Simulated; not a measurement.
# SiH2 (singlet): PBE0, B3LYP over a scan of the distance Si1–H2, cc-pVDZ, part 3 of 3

Gaussian basis; cc-pVDZ, all electrons in the functionals.

### Step 20. B3LYP, 2.789 Å

in.yaml

```yaml
crystal:
  periodic: [false, false, false]
  atoms:
    - {symbol: Si, position_ang: [0.000000, -0.101076, 0.030229]}
    - {symbol: H, position_ang: [0.000000, 1.850178, -1.962540]}
    - {symbol: H, position_ang: [0.000000, 0.966228, 1.120241]}
basis:
  gaussian: {orbitals: cc-pVDZ}
magnetization: {spin_polarized: true, initial_magnetization: 0}
hamiltonian: {xc: {name: B3LYP}}
```

Command:

```
dft run in.yaml --threads 1 --pin off --events-out ev --progress --plain --max-ram 2393MiB
```

Standard output, cut to the lines that bear on the results:

```text
Functional definition: B3LYP
  name "B3LYP"
  cite "Stephens, Devlin, Chabalowski & Frisch, J. Phys. Chem. 98, 11623 (1994) doi:10.1021/j100096a001"
  cite "Becke, Phys. Rev. A 38, 3098 (1988) doi:10.1103/PhysRevA.38.3098"
  cite "Lee, Yang & Parr, Phys. Rev. B 37, 785 (1988) doi:10.1103/PhysRevB.37.785"
  cite "Vosko, Wilk & Nusair, Can. J. Phys. 58, 1200 (1980) doi:10.1139/p80-159"
[...]
273 factors; integrals over basis functions are off by at most 1.0e-3 eV
[...]
mean field -7905.77379628 eV, -290.5318282872 hartree, gradient 9.5e-6 eV, S^2 0.404890; 5 other end points of the search recorded, 0 dependent functions left out
reference -7905.77400169 eV, -290.5318358362 hartree; 8, 8 occupied and 20, 20 virtual orbitals, 273 factors
Total energy: -7905.77400169 eV, -290.5318358362 hartree
```

It took 1.3 s on 1 thread of Arm Neoverse V1, shared host.

From the report: ⟨S²⟩ of the determinant 0.405 (pure singlet: 0.00).

From 1.526 Å: +2.671 eV.

### Step 21. B3LYP, 3.293 Å

in.yaml

```yaml
crystal:
  periodic: [false, false, false]
  atoms:
    - {symbol: Si, position_ang: [0.000000, -0.112883, 0.042287]}
    - {symbol: H, position_ang: [0.000000, 2.190982, -2.310595]}
    - {symbol: H, position_ang: [0.000000, 0.954421, 1.132299]}
basis:
  gaussian: {orbitals: cc-pVDZ}
magnetization: {spin_polarized: true, initial_magnetization: 0}
hamiltonian: {xc: {name: B3LYP}}
```

Same command.

Standard output, cut to the lines that bear on the results:

```text
Functional definition: B3LYP
  name "B3LYP"
  cite "Stephens, Devlin, Chabalowski & Frisch, J. Phys. Chem. 98, 11623 (1994) doi:10.1021/j100096a001"
  cite "Becke, Phys. Rev. A 38, 3098 (1988) doi:10.1103/PhysRevA.38.3098"
  cite "Lee, Yang & Parr, Phys. Rev. B 37, 785 (1988) doi:10.1103/PhysRevB.37.785"
  cite "Vosko, Wilk & Nusair, Can. J. Phys. 58, 1200 (1980) doi:10.1139/p80-159"
[...]
274 factors; integrals over basis functions are off by at most 1.0e-3 eV
[...]
mean field -7905.33987213 eV, -290.5158818691 hartree, gradient 5.6e-6 eV, S^2 0.784631; 8 other end points of the search recorded, 0 dependent functions left out
reference -7905.34008826 eV, -290.5158898115 hartree; 8, 8 occupied and 20, 20 virtual orbitals, 274 factors
Total energy: -7905.34008826 eV, -290.5158898115 hartree
```

It took 1.9 s on 1 thread of Arm Neoverse V1, shared host.

From the report: ⟨S²⟩ of the determinant 0.785 (pure singlet: 0.00). The determinant is far from a pure spin state, so its energy mixes those of several spin states (harmless only where they are near-degenerate, as at dissociation).

From 1.526 Å: +3.105 eV.

### Step 22. B3LYP, 4.139 Å

in.yaml

```yaml
crystal:
  periodic: [false, false, false]
  atoms:
    - {symbol: Si, position_ang: [0.000000, -0.132702, 0.062528]}
    - {symbol: H, position_ang: [0.000000, 2.763046, -2.894830]}
    - {symbol: H, position_ang: [0.000000, 0.934602, 1.152540]}
basis:
  gaussian: {orbitals: cc-pVDZ}
magnetization: {spin_polarized: true, initial_magnetization: 0}
hamiltonian: {xc: {name: B3LYP}}
```

The command is unchanged.

Standard output, cut to the lines that bear on the results:

```text
Functional definition: B3LYP
  name "B3LYP"
  cite "Stephens, Devlin, Chabalowski & Frisch, J. Phys. Chem. 98, 11623 (1994) doi:10.1021/j100096a001"
  cite "Becke, Phys. Rev. A 38, 3098 (1988) doi:10.1103/PhysRevA.38.3098"
  cite "Lee, Yang & Parr, Phys. Rev. B 37, 785 (1988) doi:10.1103/PhysRevB.37.785"
  cite "Vosko, Wilk & Nusair, Can. J. Phys. 58, 1200 (1980) doi:10.1139/p80-159"
[...]
274 factors; integrals over basis functions are off by at most 1.1e-3 eV
[...]
mean field -7905.13905696 eV, -290.5085020475 hartree, gradient 2.5e-6 eV, S^2 0.975145; 9 other end points of the search recorded, 0 dependent functions left out
reference -7905.13929122 eV, -290.5085106564 hartree; 8, 8 occupied and 20, 20 virtual orbitals, 274 factors
Total energy: -7905.13929122 eV, -290.5085106564 hartree
```

It took 2.6 s on 1 thread of Arm Neoverse V1, shared host.

From the report: ⟨S²⟩ of the determinant 0.975 (pure singlet: 0.00). The determinant is far from a pure spin state, so its energy mixes those of several spin states (harmless only where they are near-degenerate, as at dissociation).

From 1.526 Å: +3.306 eV.

### Step 23. B3LYP, 5.175 Å

in.yaml

```yaml
crystal:
  periodic: [false, false, false]
  atoms:
    - {symbol: Si, position_ang: [0.000000, -0.156972, 0.087314]}
    - {symbol: H, position_ang: [0.000000, 3.463587, -3.610276]}
    - {symbol: H, position_ang: [0.000000, 0.910332, 1.177326]}
basis:
  gaussian: {orbitals: cc-pVDZ}
magnetization: {spin_polarized: true, initial_magnetization: 0}
hamiltonian: {xc: {name: B3LYP}}
```

Launched as before.

Standard output, cut to the lines that bear on the results:

```text
Functional definition: B3LYP
  name "B3LYP"
  cite "Stephens, Devlin, Chabalowski & Frisch, J. Phys. Chem. 98, 11623 (1994) doi:10.1021/j100096a001"
  cite "Becke, Phys. Rev. A 38, 3098 (1988) doi:10.1103/PhysRevA.38.3098"
  cite "Lee, Yang & Parr, Phys. Rev. B 37, 785 (1988) doi:10.1103/PhysRevB.37.785"
  cite "Vosko, Wilk & Nusair, Can. J. Phys. 58, 1200 (1980) doi:10.1139/p80-159"
[...]
272 factors; integrals over basis functions are off by at most 1.1e-3 eV
[...]
mean field -7905.10600448 eV, -290.5072873914 hartree, gradient 1.0e-6 eV, S^2 1.002472; 9 other end points of the search recorded, 0 dependent functions left out
reference -7905.10625812 eV, -290.5072967123 hartree; 8, 8 occupied and 20, 20 virtual orbitals, 272 factors
Total energy: -7905.10625812 eV, -290.5072967123 hartree
```

Run time: 2.9 s. Hardware: 1 thread of Arm Neoverse V1, shared host.

From the report: ⟨S²⟩ of the determinant 1.002 (pure singlet: 0.00). The determinant is far from a pure spin state, so its energy mixes those of several spin states (harmless only where they are near-degenerate, as at dissociation).

From 1.526 Å: +3.339 eV.

### Step 24. The comparison

The yardstick is full CI for this spin, exact in this basis with these frozen cores. It comes from earlier runs at the same points. Energies in eV, counted from 1.526 Å; blanks weren't run or aren't comparable.

```tsv
level	1.223 Å	1.341 Å	1.526 Å	1.673 Å	1.850 Å	2.123 Å	2.461 Å	2.789 Å	3.293 Å	4.139 Å	5.175 Å
FCI	1.177	0.375	0.000	0.118	0.483	1.188	1.981	2.534	2.985	3.186	3.213
PBE0	1.206	0.395	0.000	0.106	0.468	1.206	2.127	2.732	3.093	3.216	3.232
B3LYP	1.186	0.388	0.000	0.103	0.452	1.162	2.040	2.671	3.105	3.306	3.339
```

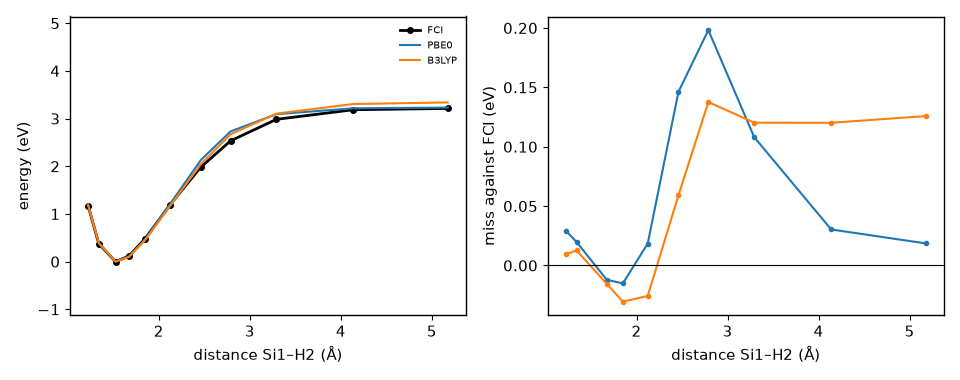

Left: the curves (the axis may cut off levels that run far away). Right: misses against FCI, in the same colours.

Largest miss and mean time a point (FCI took 5.3 s a point; shared hosts):

```tsv
level	largest miss (eV)	where	time a point
PBE0	+0.198	2.789 Å	1.5 s
B3LYP	+0.138	2.789 Å	1.2 s
```

### Step 25. Results

This closing draws on all 3 parts.

| quantity | value |
| --- | --- |
| span of the FCI curve | 3.213 eV |
| largest miss, PBE0 | +0.198 eV (2.789 Å) |
| largest miss, B3LYP | +0.138 eV (2.789 Å) |

In words: Of the functionals, B3LYP keep the smallest largest miss at the points compared (at most 0.138 eV) and PBE0 strays most (0.198 eV, at 2.789 Å). PBE0, B3LYP clearly break the spin symmetry at some points (⟨S²⟩ up to 1.01 above the pure value), so energy there is bought with a mixed spin. Functionals and the yardstick converge differently with the basis, so part of each miss in cc-pVDZ is the basis.
